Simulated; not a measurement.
**Run report: Ni$_{2}$Si$_{5}$, geometry relaxation (part 1 of 3)**

- system: Ni$_{2}$Si$_{5}$ (interface cell, 28 atoms in the cell)
- method: DFT PBE, scalar-relativistic, plane waves, PAW, no spin polarisation

The structure derives from a Materials Project entry. It belongs to a series of runs on one base structure; here: film shifted by (0.5, 0.5) in the plane.

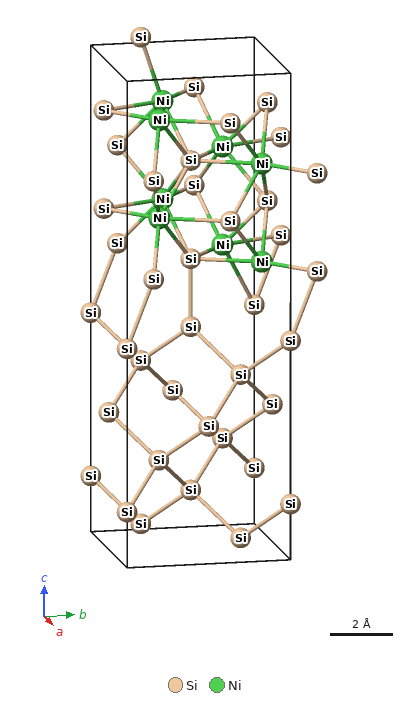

Fig. 1: The structure as given in the input (ball-and-stick view of the cell of the calculation, seen slightly off an axis; bonded neighbours outside the cell are drawn too).

Input file:
```yaml
crystal:
  lattice:
    - [5.4700937548, 0.0, 0.0]
    - [0.0, 5.4700937548, 0.0]
    - [0.0, 0.0, 16.2989495163]
  atoms:
    - { symbol: Si, position: [0.25, 0.25, 0.0306768237] }
    - { symbol: Si, position: [-0.25, 0.75, 0.0306768237] }
    - { symbol: Si, position: [-0.5, 0.5, 0.1145793744] }
    - { symbol: Si, position: [0.0, 0.0, 0.1145793744] }
    - { symbol: Si, position: [-0.25, 0.25, 0.1984819251] }
    - { symbol: Si, position: [-0.75, 0.75, 0.1984819251] }
    - { symbol: Si, position: [-1.0, 0.5, 0.2823844759] }
    - { symbol: Si, position: [-0.5, 0.0, 0.2823844759] }
    - { symbol: Si, position: [-0.75, 0.25, 0.3662870266] }
    - { symbol: Si, position: [-1.25, 0.75, 0.3662870266] }
    - { symbol: Si, position: [-1.5, 0.5, 0.4501895773] }
    - { symbol: Si, position: [-1.0, 0.0, 0.4501895773] }
    - { symbol: Si, position: [-0.5, 0.5, 0.5900758932] }
    - { symbol: Si, position: [-1.0, 0.1628185021, 0.5900758932] }
    - { symbol: Ni, position: [-0.8267752708, 0.7667446342, 0.5900758932] }
    - { symbol: Ni, position: [-0.3267752708, 0.8960738678, 0.5900758932] }
    - { symbol: Si, position: [-1.1395101837, 0.6628185021, 0.6909276345] }
    - { symbol: Si, position: [-0.6395101837, 1.0, 0.6909276345] }
    - { symbol: Ni, position: [-0.8127349129, 0.3960738678, 0.6909276345] }
    - { symbol: Ni, position: [-1.3127349129, 0.2667446342, 0.6909276345] }
    - { symbol: Si, position: [-0.5, 0.5, 0.7917793759] }
    - { symbol: Si, position: [-1.0, 0.1628185021, 0.7917793759] }
    - { symbol: Ni, position: [-0.8267752708, 0.7667446342, 0.7917793759] }
    - { symbol: Ni, position: [-0.3267752708, 0.8960738678, 0.7917793759] }
    - { symbol: Si, position: [-1.1395101837, 0.6628185021, 0.8926311172] }
    - { symbol: Si, position: [-0.6395101837, 1.0, 0.8926311172] }
    - { symbol: Ni, position: [-0.8127349129, 0.3960738678, 0.8926311172] }
    - { symbol: Ni, position: [-1.3127349129, 0.2667446342, 0.8926311172] }
basis:
  ecutwfc: 420
kpoints:
  mp_grid: { grid: [7, 7, 2] }
hamiltonian:
  xc: pbe
scf:
  occupations: { method: gaussian, width: 0.1 }
output:
  forces: true
  stress: true
  eigenvalues: true
  populations: true
relax:
  adjacent_minimum: "off"
  f_tol: 0.02
  max_steps: 70
  cell: { fix: [a, b, gamma, alpha, beta], stress_tol: 0.15 }
```

Hardware: 8 threads of Intel Xeon (Granite Rapids), 192 GiB of memory available, shared host.

Launch command:
```bash
dft run input.yaml --threads 8 --pin off --max-ram 20480MiB --backend cpu --events-out ev --progress --plain --runs-dir out
```

What the program printed:
```
Engine: dft, x86_64-unknown-linux-gnu
Pseudopotentials: kind: paw
Pseudopotential: Si, paw, valence charge 4, recommended cutoff 420 eV (normal), Si.paw
Pseudopotential: Ni, paw, valence charge 18, recommended cutoff 420 eV (normal), Ni.paw
Functional definition: PBE
  parameter kappa = 0.804
  parameter beta = 0.06672455060314922
  exchange = pbe_x(kappa = kappa, mu = beta*pi^2/3)
  correlation = pbe_c(beta = beta)
Crystal: 28 atoms, lattice volume = 487.696 Å³
Basis set: ecut = 420 eV, 9507 PW (Γ), exchange–correlation on 80×80×240 points (8 copies of the dense FFT grid, shifted against one another)
Bands: 140, of which v1, the nominal top of the filled ones, is band 112 counted from 1 (111 counted from 0)
Symmetry: 1 space group operations
Space group: P1 (ITA 1), of the structure as read, at distance tolerance 7.9e-5 Å
k-points: 50 of 98 (time reversal used)
Non-local potential: Si, projectors of the file, l = 0: 2, l = 1: 2, l = 2: 2
Non-local potential: Ni, projectors of the file, l = 0: 3, l = 1: 2, l = 2: 3, l = 3: 1
PAW form: soft (Blöchl's): semilocal exchange-correlation on the pseudo side does not see the compensation charge
PAW one-centre angular grid: Si, 110 points (default); XC on 64 Gauss nodes
PAW one-centre angular grid: Ni, 590 points (default); XC on 64 Gauss nodes
Initial density: superposition of atomic densities (neutral atoms: chi_scale 0, normalization atom), corrected by the library's trained network
Initial wavefunctions: pseudopotential atomic-orbital guess
Functional: x = pbe(κ = 0.804, μ = 0.2195149727645171), c = pbe(β = 0.06672455060314922)
SCF iter   1: F=—  HF=-59434.614097 eV  |F-HF|=—  |Δ(HF+E_count)|=         —  Δρ=6.56e-3  dr2=1.84e-1  ethr=1.77e-3  ⟨swp⟩=6.3  Hψ=28828  notcnv=0  defer=101
preconditioner: auto → Kerker (q_TF=auto, 2.396 Å⁻¹)  [metal: Δε(μ)=0.011 eV  Ē_g=6.339 eV  σ=0.100 eV  W_gap=0.06  n_scr=104 (ndim 8)  ℏωp=21.3 eV  f_vac=0.003  D(μ)=8.61/eV (n_scr^D=48)]
SCF iter   2: F=—  HF=-59434.606571 eV  |F-HF|=—  |Δ(HF+E_count)|=   7.53e-3  Δρ=3.35e-3  dr2=7.46e-2  ethr=8.21e-5  ⟨swp⟩=1.7  Hψ=8416  notcnv=0  defer=130
SCF iter   3: F=—  HF=-59434.602699 eV  |F-HF|=—  |Δ(HF+E_count)|=   3.87e-3  Δρ=1.72e-3  dr2=1.38e-2  ethr=3.33e-5  ⟨swp⟩=2.2  Hψ=8782  notcnv=0  defer=130
SCF iter   4: F=—  HF=-59434.601541 eV  |F-HF|=—  |Δ(HF+E_count)|=   1.16e-3  Δρ=2.97e-4  dr2=4.24e-3  ethr=6.16e-6  ⟨swp⟩=2.0  Hψ=8456  notcnv=0  defer=130
SCF iter   5: F=—  HF=-59434.601423 eV  |F-HF|=—  |Δ(HF+E_count)|=   1.18e-4  Δρ=1.44e-4  dr2=1.27e-3  ethr=1.89e-6  ⟨swp⟩=1.0  Hψ=6051  notcnv=0  defer=130
SCF iter   6: F=—  HF=-59434.601406 eV  |F-HF|=—  |Δ(HF+E_count)|=   1.66e-5  Δρ=1.79e-4  dr2=4.18e-4  ethr=5.66e-7  ⟨swp⟩=1.4  Hψ=6076  notcnv=0  defer=130
SCF iter   7: F=—  HF=-59434.601387 eV  |F-HF|=—  |Δ(HF+E_count)|=   1.96e-5  Δρ=1.19e-4  dr2=1.21e-4  ethr=1.87e-7  ⟨swp⟩=1.1  Hψ=6058  notcnv=0  defer=130
SCF iter   8: F=—  HF=-59434.601377 eV  |F-HF|=—  |Δ(HF+E_count)|=   9.65e-6  Δρ=3.10e-5  dr2=1.32e-5  ethr=5.39e-8  ⟨swp⟩=2.0  Hψ=6701  notcnv=0  defer=130
SCF iter   9: F=—  HF=-59434.601326 eV  |F-HF|=—  |Δ(HF+E_count)|=   5.14e-5  Δρ=1.42e-5  dr2=2.53e-6  ethr=5.89e-9  ⟨swp⟩=2.4  Hψ=9551  notcnv=0  defer=131
SCF iter  10: F=—  HF=-59434.601326 eV  |F-HF|=—  |Δ(HF+E_count)|=   3.83e-8  Δρ=6.56e-6  dr2=4.82e-7  ethr=1.13e-9  ⟨swp⟩=2.4  Hψ=9156  notcnv=0  defer=131
SCF iter  11: F=—  HF=-59434.601326 eV  |F-HF|=—  |Δ(HF+E_count)|=   1.14e-8  Δρ=4.84e-6  dr2=1.87e-7  ethr=2.15e-10  ⟨swp⟩=2.0  Hψ=10761  notcnv=0  defer=131
SCF iter  12: F=-59434.601326 eV  HF=-59434.601326 eV  |F-HF|=2.01e-8  |Δ(HF+E_count)|=   5.38e-9  Δρ=1.25e-6  dr2=2.25e-8  ethr=4.46e-11  ⟨swp⟩=12.1  Hψ=34473  notcnv=0
SCF 1 converged in 12 iterations: F = -59434.601326 eV  dr2 = 2.25e-8
  greatest PAW one-centre occupation: 1.001 electrons in one spin orbital (limit 2), on the Ni atom at site 27 (counted from 0), in its partial waves of l = 1
relax step   1: F+E_penalty+E_count = -59434.60132552 eV  Δ(F+E_penalty+E_count) = +0.000e0 eV  max|allowed force component| = 1.041e0 eV/Å  Δτ_max = 0.0000 Å  P = -4.147 GPa  Ω = 487.696 Å³  fix = [a, b, alpha, beta, gamma]  reactions: a -5.762, b -2.496 GPa; alpha +0.009, beta -0.231, gamma -0.448 GPa/rad  (12 SCF iters, dr2 threshold 1.00e-7 eV, accepted)
Crystal: 28 atoms, lattice volume = 478.221 Å³
Basis set: ecut = 420 eV, 9329 PW (Γ), exchange–correlation on 80×80×240 points (8 copies of the dense FFT grid, shifted against one another)
Initial density: handed on by an earlier stage of this run
Initial wavefunctions: those handed on with the density
iter 1 solved again at ethr=1.64e-4 eV; its pass at ethr=3.10e-3 eV (dr2=3.68e-1 eV) is discarded
SCF iter   1: F=—  HF=-59435.439412 eV  |F-HF|=—  |Δ(HF+E_count)|=         —  Δρ=6.89e-3  dr2=3.74e-1  ethr=1.64e-4  ⟨swp⟩=3.6  Hψ=30641  notcnv=0
preconditioner: auto → Kerker (q_TF=auto, 2.404 Å⁻¹)  [metal: Δε(μ)=0.012 eV  Ē_g=6.473 eV  σ=0.100 eV  W_gap=0.06  n_scr=104 (ndim 8)  ℏωp=21.5 eV  f_vac=0.003  D(μ)=8.15/eV (n_scr^D=48)]
SCF iter   2: F=—  HF=-59435.407894 eV  |F-HF|=—  |Δ(HF+E_count)|=   3.15e-2  Δρ=3.81e-3  dr2=1.69e-1  ethr=1.64e-4  ⟨swp⟩=1.0  Hψ=7000  notcnv=0
SCF iter   3: F=—  HF=-59435.388448 eV  |F-HF|=—  |Δ(HF+E_count)|=   1.94e-2  Δρ=9.04e-4  dr2=2.38e-2  ethr=7.56e-5  ⟨swp⟩=2.5  Hψ=11357  notcnv=0
SCF iter   4: F=—  HF=-59435.387469 eV  |F-HF|=—  |Δ(HF+E_count)|=   9.79e-4  Δρ=7.34e-4  dr2=1.32e-2  ethr=1.06e-5  ⟨swp⟩=1.0  Hψ=7027  notcnv=0  defer=1
SCF iter   5: F=—  HF=-59435.386901 eV  |F-HF|=—  |Δ(HF+E_count)|=   5.67e-4  Δρ=2.53e-4  dr2=2.12e-3  ethr=5.91e-6  ⟨swp⟩=1.0  Hψ=6983  notcnv=0  defer=1
SCF iter   6: F=—  HF=-59435.386596 eV  |F-HF|=—  |Δ(HF+E_count)|=   3.05e-4  Δρ=2.64e-4  dr2=5.82e-4  ethr=9.47e-7  ⟨swp⟩=2.0  Hψ=11681  notcnv=0  defer=1
SCF iter   7: F=—  HF=-59435.386563 eV  |F-HF|=—  |Δ(HF+E_count)|=   3.35e-5  Δρ=9.53e-5  dr2=5.62e-5  ethr=2.60e-7  ⟨swp⟩=2.1  Hψ=10562  notcnv=0  defer=1
SCF iter   8: F=—  HF=-59435.386561 eV  |F-HF|=—  |Δ(HF+E_count)|=   1.72e-6  Δρ=2.59e-5  dr2=1.19e-5  ethr=2.51e-8  ⟨swp⟩=2.2  Hψ=8903  notcnv=0  defer=1
SCF iter   9: F=-59435.386560 eV  HF=-59435.386561 eV  |F-HF|=1.57e-6  |Δ(HF+E_count)|=   3.82e-7  Δρ=1.59e-5  dr2=2.27e-6  ethr=1.25e-9  ⟨swp⟩=9.5  Hψ=34911  notcnv=0
SCF 2 converged in 9 iterations: F = -59435.386560 eV  dr2 = 2.27e-6
[... from here on the iterations of each SCF are left out, up to the last one ...]
relax step   2: F+E_penalty+E_count = -59435.38655981 eV  Δ(F+E_penalty+E_count) = -7.852e-1 eV  max|allowed force component| = 6.230e-1 eV/Å  Δτ_max = 0.1739 Å  P = -2.775 GPa  Ω = 478.221 Å³  energy of the carried Pulay correction = +1.747e-3 eV  fix = [a, b, alpha, beta, gamma]  reactions: a -5.024, b -1.381 GPa; alpha -0.166, beta -0.103, gamma -0.621 GPa/rad  (9 SCF iters, dr2 threshold 2.80e-6 eV, accepted)
Crystal: 28 atoms, lattice volume = 469.962 Å³
Basis set: ecut = 420 eV, 9121 PW (Γ), exchange–correlation on 80×80×240 points (8 copies of the dense FFT grid, shifted against one another)
preconditioner: auto → Kerker (q_TF=auto, 2.411 Å⁻¹)  [metal: Δε(μ)=0.008 eV  Ē_g=6.575 eV  σ=0.100 eV  W_gap=0.04  n_scr=104 (ndim 8)  ℏωp=21.7 eV  f_vac=0.007  D(μ)=7.61/eV (n_scr^D=48)]
SCF 3 converged in 10 iterations: F = -59435.941571 eV  dr2 = 8.16e-7
relax step   3: F+E_penalty+E_count = -59435.94157146 eV  Δ(F+E_penalty+E_count) = -5.550e-1 eV  max|allowed force component| = 8.046e-1 eV/Å  Δτ_max = 0.1965 Å  P = -1.296 GPa  Ω = 469.962 Å³  energy of the carried Pulay correction = +3.299e-3 eV  fix = [a, b, alpha, beta, gamma]  reactions: a -4.175, b -0.204 GPa; alpha -0.041, beta -0.127, gamma -0.567 GPa/rad  (10 SCF iters, dr2 threshold 2.80e-6 eV, accepted)
Crystal: 28 atoms, lattice volume = 467.308 Å³
Basis set: ecut = 420 eV, 9097 PW (Γ), exchange–correlation on 80×80×240 points (8 copies of the dense FFT grid, shifted against one another)
preconditioner: auto → LDOS  [metal: Δε(μ)=0.004 eV  Ē_g=6.593 eV  σ=0.100 eV  W_gap=0.02  n_scr=102 (ndim 8)  ℏωp=21.7 eV  f_vac=0.012  D(μ)=7.52/eV (n_scr^D=48)  β→1.0]
SCF 4 converged in 8 iterations: F = -59436.266141 eV  dr2 = 5.06e-7
relax step   4: F+E_penalty+E_count = -59436.26614118 eV  Δ(F+E_penalty+E_count) = -3.246e-1 eV  max|allowed force component| = 7.771e-1 eV/Å  Δτ_max = 0.2000 Å  P = -1.169 GPa  Ω = 467.308 Å³  energy of the carried Pulay correction = +3.803e-3 eV  fix = [a, b, alpha, beta, gamma]  reactions: a -4.046, b -0.012 GPa; alpha -0.023, beta -0.018, gamma -0.643 GPa/rad  (8 SCF iters, dr2 threshold 2.80e-6 eV, accepted)
Crystal: 28 atoms, lattice volume = 466.132 Å³
Basis set: ecut = 420 eV, 9081 PW (Γ), exchange–correlation on 80×80×240 points (8 copies of the dense FFT grid, shifted against one another)
preconditioner: auto → LDOS  [metal: Δε(μ)=0.014 eV  Ē_g=6.599 eV  σ=0.100 eV  W_gap=0.08  n_scr=102 (ndim 8)  ℏωp=21.8 eV  f_vac=0.014  D(μ)=7.84/eV (n_scr^D=48)  β→1.0]
SCF 5 converged in 7 iterations: F = -59436.507614 eV  dr2 = 2.38e-6
relax step   5: F+E_penalty+E_count = -59436.50761367 eV  Δ(F+E_penalty+E_count) = -2.415e-1 eV  max|allowed force component| = 2.111e-1 eV/Å  Δτ_max = 0.1947 Å  P = -1.285 GPa  Ω = 466.132 Å³  energy of the carried Pulay correction = +4.027e-3 eV  fix = [a, b, alpha, beta, gamma]  reactions: a -4.004, b -0.159 GPa; alpha +0.026, beta +0.064, gamma -0.696 GPa/rad  (7 SCF iters, dr2 threshold 2.80e-6 eV, accepted)
Crystal: 28 atoms, lattice volume = 465.355 Å³
Basis set: ecut = 420 eV, 9063 PW (Γ), exchange–correlation on 80×80×240 points (8 copies of the dense FFT grid, shifted against one another)
preconditioner: auto → LDOS  [metal: Δε(μ)=0.010 eV  Ē_g=6.601 eV  σ=0.100 eV  W_gap=0.05  n_scr=102 (ndim 8)  ℏωp=21.8 eV  f_vac=0.013  D(μ)=7.78/eV (n_scr^D=48)  β→1.0]
SCF 6 converged in 8 iterations: F = -59436.669131 eV  dr2 = 1.07e-6
relax step   6: F+E_penalty+E_count = -59436.66913130 eV  Δ(F+E_penalty+E_count) = -1.615e-1 eV  max|allowed force component| = 1.682e-1 eV/Å  Δτ_max = 0.2000 Å  P = -1.408 GPa  Ω = 465.355 Å³  energy of the carried Pulay correction = +4.176e-3 eV  fix = [a, b, alpha, beta, gamma]  reactions: a -4.137, b +0.238 GPa; alpha -0.306, beta +0.124, gamma -0.700 GPa/rad  (8 SCF iters, dr2 threshold 2.79e-6 eV, accepted)
Crystal: 28 atoms, lattice volume = 463.986 Å³
Basis set: ecut = 420 eV, 9039 PW (Γ), exchange–correlation on 80×80×240 points (8 copies of the dense FFT grid, shifted against one another)
preconditioner: auto → LDOS  [metal: Δε(μ)=0.007 eV  Ē_g=6.607 eV  σ=0.100 eV  W_gap=0.04  n_scr=102 (ndim 8)  ℏωp=21.8 eV  f_vac=0.012  D(μ)=8.04/eV (n_scr^D=48)  β→1.0]
SCF 7 converged in 8 iterations: F = -59436.729478 eV  dr2 = 2.72e-7
relax step   7: F+E_penalty+E_count = -59436.72947762 eV  Δ(F+E_penalty+E_count) = -6.035e-2 eV  max|allowed force component| = 1.475e-1 eV/Å  Δτ_max = 0.2000 Å  P = -1.128 GPa  Ω = 463.986 Å³  energy of the carried Pulay correction = +4.438e-3 eV  fix = [a, b, alpha, beta, gamma]  reactions: a -3.911, b +0.602 GPa; alpha -0.234, beta +0.599, gamma -0.645 GPa/rad  (8 SCF iters, dr2 threshold 1.77e-6 eV, accepted)
Crystal: 28 atoms, lattice volume = 463.441 Å³
preconditioner: auto → LDOS  [metal: Δε(μ)=0.002 eV  Ē_g=6.609 eV  σ=0.100 eV  W_gap=0.01  n_scr=102 (ndim 8)  ℏωp=21.8 eV  f_vac=0.012  D(μ)=8.18/eV (n_scr^D=48)  β→1.0]
SCF 8 converged in 8 iterations: F = -59436.740008 eV  dr2 = 2.19e-7
relax step   8: F+E_penalty+E_count = -59436.74000762 eV  Δ(F+E_penalty+E_count) = -1.053e-2 eV  max|allowed force component| = 1.779e-1 eV/Å  Δτ_max = 0.1314 Å  P = -1.199 GPa  Ω = 463.441 Å³  energy of the carried Pulay correction = +4.543e-3 eV  fix = [a, b, alpha, beta, gamma]  reactions: a -4.052, b +0.583 GPa; alpha -0.128, beta +1.004, gamma -0.703 GPa/rad  (8 SCF iters, dr2 threshold 1.36e-6 eV, accepted)
Crystal: 28 atoms, lattice volume = 461.747 Å³
preconditioner: auto → LDOS  [metal: Δε(μ)=0.006 eV  Ē_g=6.613 eV  σ=0.100 eV  W_gap=0.04  n_scr=102 (ndim 8)  ℏωp=21.9 eV  f_vac=0.012  D(μ)=8.45/eV (n_scr^D=56)  β→1.0]
SCF 9 converged in 9 iterations: F = -59436.746365 eV  dr2 = 4.78e-7
relax step   9: F+E_penalty+E_count = -59436.74636497 eV  Δ(F+E_penalty+E_count) = -6.357e-3 eV  max|allowed force component| = 1.921e-1 eV/Å  Δτ_max = 0.1504 Å  P = -1.353 GPa  Ω = 461.747 Å³  energy of the carried Pulay correction = +4.869e-3 eV  fix = [a, b, alpha, beta, gamma]  reactions: a -4.274, b +0.305 GPa; alpha -0.027, beta +1.042, gamma -0.665 GPa/rad  (9 SCF iters, dr2 threshold 1.98e-6 eV, accepted)
Crystal: 28 atoms, lattice volume = 461.609 Å³
Basis set: ecut = 420 eV, 9023 PW (Γ), exchange–correlation on 80×80×240 points (8 copies of the dense FFT grid, shifted against one another)
preconditioner: auto → LDOS  [metal: Δε(μ)=0.009 eV  Ē_g=6.618 eV  σ=0.100 eV  W_gap=0.05  n_scr=102 (ndim 8)  ℏωp=21.9 eV  f_vac=0.012  D(μ)=8.33/eV (n_scr^D=48)  β→1.0]
SCF 10 converged in 7 iterations: F = -59436.763943 eV  dr2 = 8.11e-7
relax step  10: F+E_penalty+E_count = -59436.76394313 eV  Δ(F+E_penalty+E_count) = -1.758e-2 eV  max|allowed force component| = 6.948e-2 eV/Å  Δτ_max = 0.0493 Å  P = -1.228 GPa  Ω = 461.609 Å³  energy of the carried Pulay correction = +4.895e-3 eV  fix = [a, b, alpha, beta, gamma]  reactions: a -4.278, b +0.443 GPa; alpha -0.086, beta +1.015, gamma -0.610 GPa/rad  (7 SCF iters, dr2 threshold 2.31e-6 eV, accepted)
Crystal: 28 atoms, lattice volume = 461.875 Å³
preconditioner: auto → LDOS  [metal: Δε(μ)=0.008 eV  Ē_g=6.611 eV  σ=0.100 eV  W_gap=0.05  n_scr=102 (ndim 8)  ℏωp=21.9 eV  f_vac=0.012  D(μ)=8.40/eV (n_scr^D=48)  β→1.0]
SCF 11 converged in 7 iterations: F = -59436.766417 eV  dr2 = 1.97e-7
relax step  11: F+E_penalty+E_count = -59436.76641697 eV  Δ(F+E_penalty+E_count) = -2.474e-3 eV  max|allowed force component| = 2.309e-2 eV/Å  Δτ_max = 0.0233 Å  P = -1.347 GPa  Ω = 461.875 Å³  energy of the carried Pulay correction = +4.844e-3 eV  fix = [a, b, alpha, beta, gamma]  reactions: a -4.397, b +0.404 GPa; alpha -0.074, beta +1.042, gamma -0.617 GPa/rad  (7 SCF iters, dr2 threshold 3.02e-7 eV, accepted)
```

Timing: the PBE cell relaxation behind this (28 atoms in its input) needed 7.6 min on 8 threads of Intel Xeon 6975P-C (Granite Rapids). The machine was shared, and the program was a development build.
